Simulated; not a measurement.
## CsEuCl3: geometry relaxation (part 1 of 2)

System: CsEuCl3 (P4mm, 5 atoms in the cell).
Method: DFT PBEsol, scalar-relativistic, plane waves, PAW, spin-polarised.

The structure derives from an entry of the Crystallography Open Database. Figures and captions count atoms from 1; the log counts them from 0 in places.

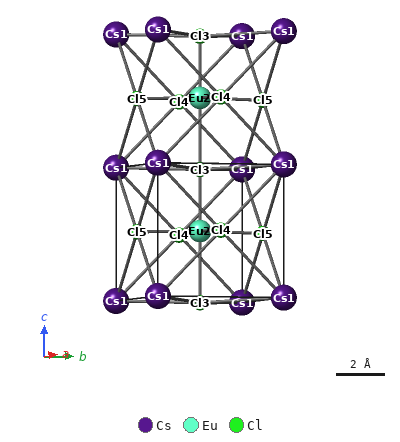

**Figure 1.** The starting structure (ball-and-stick view of the cell of the calculation, repeated 1 × 1 × 2, seen at an oblique angle; atoms are numbered from 1 in the order of the input). An atom can appear more than once, as a periodic image.

**The input**
```yaml
crystal:
  lattice:
    - [5.60656539, 0.0, 0.0]
    - [0.0, 5.60656539, 0.0]
    - [0.0, 0.0, 5.63766839]
  atoms:
    - { symbol: Cs, position: [0.0, 0.0, 0.0] }
    - { symbol: Eu, position: [0.5, 0.5, 0.512], spin: 7.41 }
    - { symbol: Cl, position: [0.5, 0.5, 0.974] }
    - { symbol: Cl, position: [0.0, 0.5, 0.5] }
    - { symbol: Cl, position: [0.5, 0.0, 0.5] }
basis:
  ecutwfc: 420
kpoints:
  mp_grid: { grid: [4, 4, 4] }
hamiltonian:
  xc: pbesol
scf:
  occupations: { method: gaussian, width: 0.1 }
output:
  forces: true
  stress: true
  eigenvalues: true
  populations: true
  hubbard: { sites: [{ species: Eu, l: f }] }
magnetization:
  spin_polarized: true
relax:
  adjacent_minimum: "off"
  f_tol: 0.05
  max_steps: 80
  cell: { stress_tol: 0.5 }
```

Machine: 8 threads of Arm Neoverse V1, 24 GiB of memory available, shared host.

Launch command:
```bash
dft run input.yaml --threads 8 --pin off --max-ram 14336MiB --backend cpu --events-out ev --progress --plain --runs-dir out
```

**What the program printed**
```
Warning: where an SCF of this run starts from atoms to list the orders of its open shells, Eu (site 1, from 0) starts with 6.32 μB on its 4f shell and 0.68 μB on its 5d shell, in the place of the 7.41 μB that the deck gives it: its open shells can hold no more by Hund's first rule. To start from spheres of the given moment, type scf.initial_density.shell_occupations: []
Eu: projections on atomic orbitals take those of the free atom [Kr 4d10] 4f7 5s2 5p6 5d0 6s2, of charge +0.00 (hamiltonian.pseudopotentials.projection_atoms); the dataset's partial waves leave at most 1.0e-3 of an orbital's norm unspanned inside its sphere
Engine: dft, aarch64-unknown-linux-gnu
Pseudopotentials: kind: paw
Pseudopotential: Cs, paw, valence charge 9, recommended cutoff 420 eV (normal), Cs.paw
Pseudopotential: Eu, paw, valence charge 17, recommended cutoff 420 eV (normal), Eu.paw
Pseudopotential: Cl, paw, valence charge 7, recommended cutoff 420 eV (normal), Cl.paw
Functional definition: PBEsol
  exchange = pbesol_x
  correlation = pbesol_c
Crystal: 5 atoms, lattice volume = 177.212 Å³
Basis set: ecut = 420 eV, 3423 PW (Γ), exchange–correlation on 80×80×80 points (8 copies of the dense FFT grid, shifted against one another)
Bands: 33, of which v1, the nominal top of the filled ones, is band 24 counted from 1 (23 counted from 0)
Symmetry: 8 space group operations
Space group: P4mm (ITA 99), of the structure as read, at distance tolerance 5.6e-5 Å
Magnetic group: BNS 99.163 (UNI 823), of the structure as read, at distance tolerance 5.6e-5 Å
k-points: 18 of 64 (time reversal used)
Non-local potential: Cs, projectors of the file, l = 0: 3, l = 1: 2, l = 2: 2, l = 3: 2
Non-local potential: Eu, projectors of the file, l = 0: 3, l = 1: 2, l = 2: 2, l = 3: 3
Non-local potential: Cl, projectors of the file, l = 0: 2, l = 1: 2, l = 2: 2
PAW form: soft (Blöchl's): semilocal exchange-correlation on the pseudo side does not see the compensation charge
PAW frozen core: Cs, regenerated for the run's functional, and the local potential with it (the file was generated under x = pbe(κ = 0.804, μ = 0.2195149727645171), c = pbe(β = 0.06672455060314922))
PAW frozen core: Eu, regenerated for the run's functional, and the local potential with it (the file was generated under x = pbe(κ = 0.804, μ = 0.2195149727645171), c = pbe(β = 0.06672455060314922))
PAW frozen core: Cl, regenerated for the run's functional, and the local potential with it (the file was generated under x = pbe(κ = 0.804, μ = 0.2195149727645171), c = pbe(β = 0.06672455060314922))
PAW one-centre angular grid: Cs, 194 points (default); XC on 64 Gauss nodes
PAW one-centre angular grid: Eu, 590 points (default); XC on 64 Gauss nodes
PAW one-centre angular grid: Cl, 110 points (default); XC on 64 Gauss nodes
Initial density: superposition of atomic densities (chi_scale 0.1, normalization cell, long waves kept (reshape's long-wave potential 0.01 eV rms))
Starting moments: Σ|m| = 7.41 μB on 1 of 5 sites
Initial wavefunctions: pseudopotential atomic-orbital guess
Functional: x = pbesol(κ = 0.804, μ = 0.12345679012345678), c = pbesol(β = 0.046)
SCF iter   1: F=—  HF=-17442.841517 eV  |F-HF|=—  |Δ(HF+E_count)|=         —  Δρ=3.28e-2 (↑3.28e-2 ↓1.49e-2)  dr2=3.23e0  dr2_m=5.81e-1  M=6.965 μB ∫|m|=7.095 μB  β_m=0.30  ethr=3.10e-3  ⟨swp⟩=9.4  Hψ=6335  notcnv=0
Mixer restart at iter 1: flushing history
preconditioner: auto → Kerker (q_TF=auto, 2.187 Å⁻¹)  [metal: Δε(μ)=0.058 eV  Ē_g=9.980 eV  σ=0.100 eV  W_gap=0.32  n_scr=26 (ndim 8)  ℏωp=16.9 eV  f_vac=0.010  D(μ)=6.68/eV (n_scr^D=56)]
spin=Collinear: Kerker preconditioning applied to the charge; magnetization (m = ρ↑ − ρ↓) channel mixes plain (no charge-response kernel on spin).
SCF iter   2: F=—  HF=-17443.028626 eV  |F-HF|=—  |Δ(HF+E_count)|=   1.87e-1  Δρ=2.02e-2 (↑2.02e-2 ↓1.07e-2)  dr2=1.76e0  dr2_m=2.26e-1  M=6.961 μB ∫|m|=7.074 μB  β_m=0.50  ethr=3.10e-3  ⟨swp⟩=4.0  Hψ=2369  notcnv=0  defer=59
SCF iter   3: F=—  HF=-17443.305946 eV  |F-HF|=—  |Δ(HF+E_count)|=   2.77e-1  Δρ=1.20e-2 (↑1.20e-2 ↓4.30e-3)  dr2=6.12e-1  dr2_m=6.25e-2  M=6.969 μB ∫|m|=7.074 μB  β_m=0.61  ethr=3.10e-3  ⟨swp⟩=3.6  Hψ=2566  notcnv=0  defer=54
SCF iter   4: F=—  HF=-17443.640603 eV  |F-HF|=—  |Δ(HF+E_count)|=   3.35e-1  Δρ=3.23e-3 (↑3.23e-3 ↓2.97e-3)  dr2=8.89e-2  dr2_m=2.28e-3  M=6.994 μB ∫|m|=7.083 μB  β_m=0.80  ethr=1.30e-3  ⟨swp⟩=4.2  Hψ=3235  notcnv=0  defer=102
SCF iter   5: F=—  HF=-17443.670319 eV  |F-HF|=—  |Δ(HF+E_count)|=   2.97e-2  Δρ=1.44e-3 (↑1.44e-3 ↓8.05e-4)  dr2=7.23e-3  dr2_m=6.89e-4  M=7.000 μB ∫|m|=7.078 μB  β_m=0.90  ethr=1.89e-4  ⟨swp⟩=3.0  Hψ=2706  notcnv=0  defer=97
SCF iter   6: F=—  HF=-17443.680919 eV  |F-HF|=—  |Δ(HF+E_count)|=   1.06e-2  Δρ=3.00e-4 (↑2.98e-4 ↓3.00e-4)  dr2=1.53e-3  dr2_m=5.29e-6  M=7.000 μB ∫|m|=7.078 μB  β_m=0.95  ethr=1.54e-5  ⟨swp⟩=2.9  Hψ=2076  notcnv=0  defer=97
SCF iter   7: F=—  HF=-17443.681544 eV  |F-HF|=—  |Δ(HF+E_count)|=   6.25e-4  Δρ=2.22e-4 (↑2.22e-4 ↓7.61e-5)  dr2=2.38e-4  dr2_m=1.65e-5  M=7.000 μB ∫|m|=7.078 μB  β_m=0.98  ethr=3.26e-6  ⟨swp⟩=2.1  Hψ=1859  notcnv=0  defer=97
SCF iter   8: F=—  HF=-17443.681633 eV  |F-HF|=—  |Δ(HF+E_count)|=   8.92e-5  Δρ=5.30e-5 (↑5.30e-5 ↓3.14e-5)  dr2=3.86e-5  dr2_m=7.80e-7  M=7.000 μB ∫|m|=7.079 μB  β_m=0.99  ethr=5.07e-7  ⟨swp⟩=2.1  Hψ=2001  notcnv=0  defer=97
SCF iter   9: F=—  HF=-17443.682366 eV  |F-HF|=—  |Δ(HF+E_count)|=   7.33e-4  Δρ=1.80e-5 (↑1.80e-5 ↓1.26e-5)  dr2=4.05e-6  dr2_m=5.46e-8  M=7.000 μB ∫|m|=7.079 μB  β_m=0.99  ethr=8.22e-8  ⟨swp⟩=2.2  Hψ=1997  notcnv=0  defer=97
SCF iter  10: F=—  HF=-17443.682365 eV  |F-HF|=—  |Δ(HF+E_count)|=   9.11e-7  Δρ=1.30e-5 (↑1.30e-5 ↓5.04e-6)  dr2=6.43e-7  dr2_m=5.77e-8  M=7.000 μB ∫|m|=7.079 μB  β_m=1.00  ethr=8.62e-9  ⟨swp⟩=2.0  Hψ=1952  notcnv=0  defer=97
SCF iter  11: F=—  HF=-17443.682366 eV  |F-HF|=—  |Δ(HF+E_count)|=   7.41e-7  Δρ=9.36e-6 (↑9.36e-6 ↓1.95e-6)  dr2=2.33e-7  dr2_m=3.56e-8  M=7.000 μB ∫|m|=7.079 μB  β_m=0.91  ethr=1.37e-9  ⟨swp⟩=2.0  Hψ=2010  notcnv=0  defer=97
SCF iter  12: F=—  HF=-17443.682366 eV  |F-HF|=—  |Δ(HF+E_count)|=   1.43e-7  Δρ=1.90e-6 (↑1.90e-6 ↓1.17e-6)  dr2=3.15e-8  dr2_m=1.07e-9  M=7.000 μB ∫|m|=7.079 μB  β_m=0.95  ethr=4.96e-10  ⟨swp⟩=2.3  Hψ=1991  notcnv=0  defer=97
SCF iter  13: F=-17443.682366 eV  HF=-17443.682366 eV  |F-HF|=2.41e-9  |Δ(HF+E_count)|=   7.69e-8  Δρ=2.03e-6 (↑2.03e-6 ↓4.98e-7)  dr2=1.12e-8  dr2_m=1.47e-9  M=7.000 μB ∫|m|=7.079 μB  ethr=6.71e-11  ⟨swp⟩=13.4  Hψ=6933  notcnv=0
SCF 1 converged in 13 iterations: F = -17443.682366 eV  dr2 = 1.12e-8
  greatest PAW one-centre occupation: 1.000 electrons in one spin orbital (limit 2), on the Eu atom at site 1 (counted from 0), in its partial waves of l = 0
relax step   1: F+E_penalty+E_count = -17443.68236600 eV  Δ(F+E_penalty+E_count) = +0.000e0 eV  max|allowed force component| = 1.083e0 eV/Å  Δτ_max = 0.0000 Å  P = -0.394 GPa  Ω = 177.212 Å³  (13 SCF iters, dr2 threshold 1.00e-7 eV, accepted)
Crystal: 5 atoms, lattice volume = 172.989 Å³
Basis set: ecut = 420 eV, 3407 PW (Γ), exchange–correlation on 80×80×80 points (8 copies of the dense FFT grid, shifted against one another)
Initial density: handed on by an earlier stage of this run
Starting moments: Σ|m| = 7.41 μB on 1 of 5 sites; this step starts from the density that it was given
Initial wavefunctions: those handed on with the density
iter 1 solved again at ethr=3.30e-5 eV; its pass at ethr=3.10e-3 eV (dr2=1.55e-2 eV) is discarded
SCF iter   1: F=—  HF=-17443.789238 eV  |F-HF|=—  |Δ(HF+E_count)|=         —  Δρ=3.63e-3 (↑3.63e-3 ↓2.66e-3)  dr2=1.63e-2  dr2_m=1.25e-2  M=7.000 μB ∫|m|=7.083 μB  β_m=0.65  ethr=3.30e-5  ⟨swp⟩=2.5  Hψ=7397  notcnv=0
preconditioner: auto → Resta (q_TF=auto, 2.196 Å⁻¹)  ε∞=3.9  [insulator: Δε(μ)=0.578 eV  Ē_g=10.069 eV  σ=0.100 eV  W_gap=1.00  n_scr=26 (ndim 8)  ℏωp=17.2 eV  f_vac=0.059  D(μ)=0.00/eV (n_scr^D=0)  ε∞_Penn≈3.9]
spin=Collinear: Resta preconditioning applied to the charge; magnetization (m = ρ↑ − ρ↓) channel mixes plain (no charge-response kernel on spin).
SCF iter   2: F=—  HF=-17443.791594 eV  |F-HF|=—  |Δ(HF+E_count)|=   2.36e-3  Δρ=1.18e-3 (↑1.18e-3 ↓1.17e-3)  dr2=2.88e-3  dr2_m=1.49e-3  M=7.000 μB ∫|m|=7.080 μB  β_m=0.63  ethr=3.30e-5  ⟨swp⟩=2.4  Hψ=2289  notcnv=0  defer=3
SCF iter   3: F=—  HF=-17443.792852 eV  |F-HF|=—  |Δ(HF+E_count)|=   1.26e-3  Δρ=7.07e-4 (↑7.07e-4 ↓2.41e-4)  dr2=7.21e-4  dr2_m=2.65e-4  M=7.000 μB ∫|m|=7.080 μB  β_m=0.54  ethr=6.14e-6  ⟨swp⟩=2.6  Hψ=2169  notcnv=0  defer=3
SCF iter   4: F=—  HF=-17443.792591 eV  |F-HF|=—  |Δ(HF+E_count)|=   2.62e-4  Δρ=1.34e-4 (↑1.34e-4 ↓1.06e-4)  dr2=1.06e-4  dr2_m=3.21e-6  M=7.000 μB ∫|m|=7.078 μB  β_m=0.70  ethr=1.53e-6  ⟨swp⟩=2.2  Hψ=2259  notcnv=0  defer=9
SCF iter   5: F=—  HF=-17443.792632 eV  |F-HF|=—  |Δ(HF+E_count)|=   4.18e-5  Δρ=3.38e-5 (↑3.38e-5 ↓2.86e-5)  dr2=7.79e-6  dr2_m=5.12e-7  M=7.000 μB ∫|m|=7.078 μB  β_m=0.85  ethr=2.25e-7  ⟨swp⟩=2.3  Hψ=1967  notcnv=0  defer=9
SCF iter   6: F=—  HF=-17443.792640 eV  |F-HF|=—  |Δ(HF+E_count)|=   7.30e-6  Δρ=6.12e-6 (↑6.10e-6 ↓6.12e-6)  dr2=3.20e-7  dr2_m=1.08e-8  M=7.000 μB ∫|m|=7.078 μB  β_m=0.92  ethr=1.66e-8  ⟨swp⟩=2.0  Hψ=1866  notcnv=0  defer=9
iter 7 did not close the SCF: its close was put off until two iterations running show no level that it waits for move by more than its bar (scf_convergence_deferred on its scf_iter line)
SCF iter   7: F=-17443.792640 eV  HF=-17443.792640 eV  |F-HF|=4.38e-9  |Δ(HF+E_count)|=   5.01e-7  Δρ=3.12e-6 (↑3.12e-6 ↓1.81e-6)  dr2=4.70e-8  dr2_m=2.11e-9  M=7.000 μB ∫|m|=7.078 μB  β_m=0.91  ethr=6.81e-10  ⟨swp⟩=6.3  Hψ=5927  notcnv=0
iter 8 did not close the SCF: its close was put off until two iterations running show no level that it waits for move by more than its bar (scf_convergence_deferred on its scf_iter line)
SCF iter   8: F=-17443.792640 eV  HF=-17443.792640 eV  |F-HF|=2.05e-9  |Δ(HF+E_count)|=   2.35e-8  Δρ=4.65e-7 (↑4.60e-7 ↓4.65e-7)  dr2=2.15e-9  dr2_m=3.59e-11  M=7.000 μB ∫|m|=7.078 μB  β_m=0.95  ethr=1.00e-10  ⟨swp⟩=1.5  Hψ=3384  notcnv=0
SCF iter   9: F=-17443.792640 eV  HF=-17443.792640 eV  |F-HF|=3.20e-10  |Δ(HF+E_count)|=   2.71e-9  Δρ=2.88e-7 (↑2.88e-7 ↓1.61e-7)  dr2=4.04e-10  dr2_m=1.99e-11  M=7.000 μB ∫|m|=7.078 μB  ethr=4.58e-12  ⟨swp⟩=1.1  Hψ=3388  notcnv=0
SCF 2 converged in 9 iterations: F = -17443.792640 eV  dr2 = 4.04e-10
relax step   2: F+E_penalty+E_count = -17443.79264028 eV  Δ(F+E_penalty+E_count) = -1.103e-1 eV  max|allowed force component| = 2.320e-1 eV/Å  Δτ_max = 0.1609 Å  P = -0.318 GPa  Ω = 172.989 Å³  energy of the carried Pulay correction = +5.858e-4 eV  (9 SCF iters, dr2 threshold 5.00e-7 eV, accepted)
Crystal: 5 atoms, lattice volume = 170.698 Å³
Basis set: ecut = 420 eV, 3335 PW (Γ), exchange–correlation on 80×80×80 points (8 copies of the dense FFT grid, shifted against one another)
iter 1 solved again at ethr=4.46e-5 eV; its pass at ethr=3.10e-3 eV (dr2=2.10e-2 eV) is discarded
SCF iter   1: F=—  HF=-17443.708855 eV  |F-HF|=—  |Δ(HF+E_count)|=         —  Δρ=1.31e-2 (↑1.31e-2 ↓9.84e-3)  dr2=2.21e-2  dr2_m=2.05e-1  M=7.000 μB ∫|m|=7.080 μB  β_m=0.30  ethr=4.46e-5  ⟨swp⟩=2.2  Hψ=6763  notcnv=0
preconditioner: auto → Resta (q_TF=auto, 2.201 Å⁻¹)  ε∞=3.9  [insulator: Δε(μ)=0.585 eV  Ē_g=10.096 eV  σ=0.100 eV  W_gap=1.00  n_scr=26 (ndim 8)  ℏωp=17.3 eV  f_vac=0.056  D(μ)=0.00/eV (n_scr^D=0)  ε∞_Penn≈3.9]
spin=Collinear: Resta preconditioning applied to the charge; magnetization (m = ρ↑ − ρ↓) channel mixes plain (no charge-response kernel on spin).
SCF iter   2: F=—  HF=-17443.751080 eV  |F-HF|=—  |Δ(HF+E_count)|=   4.22e-2  Δρ=9.08e-3 (↑9.08e-3 ↓7.17e-3)  dr2=5.35e-3  dr2_m=1.03e-1  M=7.000 μB ∫|m|=7.080 μB  β_m=0.63  ethr=4.46e-5  ⟨swp⟩=2.0  Hψ=1949  notcnv=0
SCF iter   3: F=—  HF=-17443.800509 eV  |F-HF|=—  |Δ(HF+E_count)|=   4.94e-2  Δρ=7.51e-4 (↑7.51e-4 ↓7.08e-4)  dr2=1.44e-4  dr2_m=8.01e-4  M=7.000 μB ∫|m|=7.078 μB  β_m=0.66  ethr=1.14e-5  ⟨swp⟩=2.6  Hψ=2609  notcnv=0
SCF iter   4: F=—  HF=-17443.800888 eV  |F-HF|=—  |Δ(HF+E_count)|=   3.79e-4  Δρ=3.37e-4 (↑3.37e-4 ↓8.18e-5)  dr2=1.82e-4  dr2_m=4.19e-5  M=7.000 μB ∫|m|=7.077 μB  β_m=0.54  ethr=3.06e-7  ⟨swp⟩=3.0  Hψ=2621  notcnv=0
SCF iter   5: F=—  HF=-17443.800846 eV  |F-HF|=—  |Δ(HF+E_count)|=   4.25e-5  Δρ=6.15e-5 (↑6.15e-5 ↓4.60e-5)  dr2=3.51e-6  dr2_m=3.10e-6  M=7.000 μB ∫|m|=7.078 μB  β_m=0.75  ethr=3.06e-7  ⟨swp⟩=2.1  Hψ=2246  notcnv=0
SCF iter   6: F=—  HF=-17443.800852 eV  |F-HF|=—  |Δ(HF+E_count)|=   6.06e-6  Δρ=8.20e-6 (↑8.20e-6 ↓4.74e-6)  dr2=2.61e-7  dr2_m=2.88e-8  M=7.000 μB ∫|m|=7.078 μB  β_m=0.84  ethr=7.47e-9  ⟨swp⟩=2.1  Hψ=2013  notcnv=0
iter 7 did not close the SCF: its close was put off until two iterations running show no level that it waits for move by more than its bar (scf_convergence_deferred on its scf_iter line)
SCF iter   7: F=-17443.800852 eV  HF=-17443.800852 eV  |F-HF|=7.04e-8  |Δ(HF+E_count)|=   2.27e-7  Δρ=1.98e-6 (↑1.92e-6 ↓1.98e-6)  dr2=4.07e-8  dr2_m=6.26e-10  M=7.000 μB ∫|m|=7.078 μB  β_m=0.92  ethr=5.56e-10  ⟨swp⟩=6.2  Hψ=5691  notcnv=0
iter 8 did not close the SCF: its close was put off until two iterations running show no level that it waits for move by more than its bar (scf_convergence_deferred on its scf_iter line)
SCF iter   8: F=-17443.800852 eV  HF=-17443.800852 eV  |F-HF|=3.61e-9  |Δ(HF+E_count)|=   7.80e-8  Δρ=5.63e-7 (↑5.63e-7 ↓5.11e-7)  dr2=3.37e-9  dr2_m=1.43e-11  M=7.000 μB ∫|m|=7.078 μB  β_m=0.92  ethr=8.66e-11  ⟨swp⟩=2.0  Hψ=3347  notcnv=0
SCF iter   9: F=-17443.800852 eV  HF=-17443.800852 eV  |F-HF|=4.37e-10  |Δ(HF+E_count)|=   4.99e-9  Δρ=2.65e-7 (↑2.65e-7 ↓1.40e-7)  dr2=3.28e-10  dr2_m=2.49e-11  M=7.000 μB ∫|m|=7.078 μB  ethr=7.16e-12  ⟨swp⟩=1.0  Hψ=3195  notcnv=0
SCF 3 converged in 9 iterations: F = -17443.800852 eV  dr2 = 3.28e-10
relax step   3: F+E_penalty+E_count = -17443.80085195 eV  Δ(F+E_penalty+E_count) = -8.212e-3 eV  max|allowed force component| = 6.439e-2 eV/Å  Δτ_max = 0.0305 Å  P = -0.012 GPa  Ω = 170.698 Å³  energy of the carried Pulay correction = +9.095e-4 eV  (9 SCF iters, dr2 threshold 5.00e-7 eV, accepted)
Crystal: 5 atoms, lattice volume = 170.757 Å³
iter 1 solved again at ethr=8.81e-5 eV; its pass at ethr=3.10e-3 eV (dr2=4.14e-2 eV) is discarded
SCF iter   1: F=—  HF=-17443.623941 eV  |F-HF|=—  |Δ(HF+E_count)|=         —  Δρ=1.84e-2 (↑1.84e-2 ↓1.37e-2)  dr2=4.28e-2  dr2_m=4.01e-1  M=7.000 μB ∫|m|=7.077 μB  β_m=0.30  ethr=8.81e-5  ⟨swp⟩=1.9  Hψ=6195  notcnv=0
preconditioner: auto → Resta (q_TF=auto, 2.200 Å⁻¹)  ε∞=3.9  [insulator: Δε(μ)=0.552 eV  Ē_g=10.105 eV  σ=0.100 eV  W_gap=1.00  n_scr=26 (ndim 8)  ℏωp=17.3 eV  f_vac=0.059  D(μ)=0.00/eV (n_scr^D=0)  ε∞_Penn≈3.9]
spin=Collinear: Resta preconditioning applied to the charge; magnetization (m = ρ↑ − ρ↓) channel mixes plain (no charge-response kernel on spin).
SCF iter   2: F=—  HF=-17443.706843 eV  |F-HF|=—  |Δ(HF+E_count)|=   8.29e-2  Δρ=1.27e-2 (↑1.27e-2 ↓1.00e-2)  dr2=9.97e-3  dr2_m=2.01e-1  M=7.000 μB ∫|m|=7.077 μB  β_m=0.63  ethr=8.81e-5  ⟨swp⟩=2.0  Hψ=2259  notcnv=0
SCF iter   3: F=—  HF=-17443.802913 eV  |F-HF|=—  |Δ(HF+E_count)|=   9.61e-2  Δρ=1.00e-3 (↑1.00e-3 ↓1.00e-3)  dr2=2.13e-4  dr2_m=1.51e-3  M=7.000 μB ∫|m|=7.077 μB  β_m=0.67  ethr=2.12e-5  ⟨swp⟩=2.7  Hψ=2620  notcnv=0
SCF iter   4: F=—  HF=-17443.803781 eV  |F-HF|=—  |Δ(HF+E_count)|=   8.68e-4  Δρ=3.33e-4 (↑3.33e-4 ↓9.98e-5)  dr2=1.76e-4  dr2_m=4.31e-5  M=7.000 μB ∫|m|=7.078 μB  β_m=0.55  ethr=4.53e-7  ⟨swp⟩=2.9  Hψ=2723  notcnv=0
SCF iter   5: F=—  HF=-17443.803674 eV  |F-HF|=—  |Δ(HF+E_count)|=   1.07e-4  Δρ=8.96e-5 (↑8.96e-5 ↓5.83e-5)  dr2=7.40e-6  dr2_m=5.70e-6  M=7.000 μB ∫|m|=7.077 μB  β_m=0.71  ethr=3.75e-7  ⟨swp⟩=2.0  Hψ=2236  notcnv=0  defer=9
SCF iter   6: F=—  HF=-17443.803712 eV  |F-HF|=—  |Δ(HF+E_count)|=   3.79e-5  Δρ=1.57e-5 (↑1.57e-5 ↓8.05e-6)  dr2=8.27e-7  dr2_m=1.09e-7  M=7.000 μB ∫|m|=7.077 μB  β_m=0.85  ethr=1.57e-8  ⟨swp⟩=2.1  Hψ=1917  notcnv=0  defer=6
SCF iter   7: F=—  HF=-17443.803713 eV  |F-HF|=—  |Δ(HF+E_count)|=   7.49e-7  Δρ=3.01e-6 (↑3.01e-6 ↓2.58e-6)  dr2=8.05e-8  dr2_m=1.64e-9  M=7.000 μB ∫|m|=7.077 μB  β_m=0.93  ethr=1.76e-9  ⟨swp⟩=2.1  Hψ=1946  notcnv=0  defer=5
SCF iter   8: F=-17443.803713 eV  HF=-17443.803713 eV  |F-HF|=2.47e-10  |Δ(HF+E_count)|=   8.92e-8  Δρ=1.38e-6 (↑1.38e-6 ↓4.84e-7)  dr2=6.03e-9  dr2_m=6.58e-10  M=7.000 μB ∫|m|=7.077 μB  ethr=1.71e-10  ⟨swp⟩=5.4  Hψ=5243  notcnv=0
SCF 4 converged in 8 iterations: F = -17443.803713 eV  dr2 = 6.03e-9
```

The PBEsol cell relaxation behind this (5 atoms in its input) took 22 s of wall time on 8 threads of Arm Neoverse V1. The machine was shared, and the program was a development build.
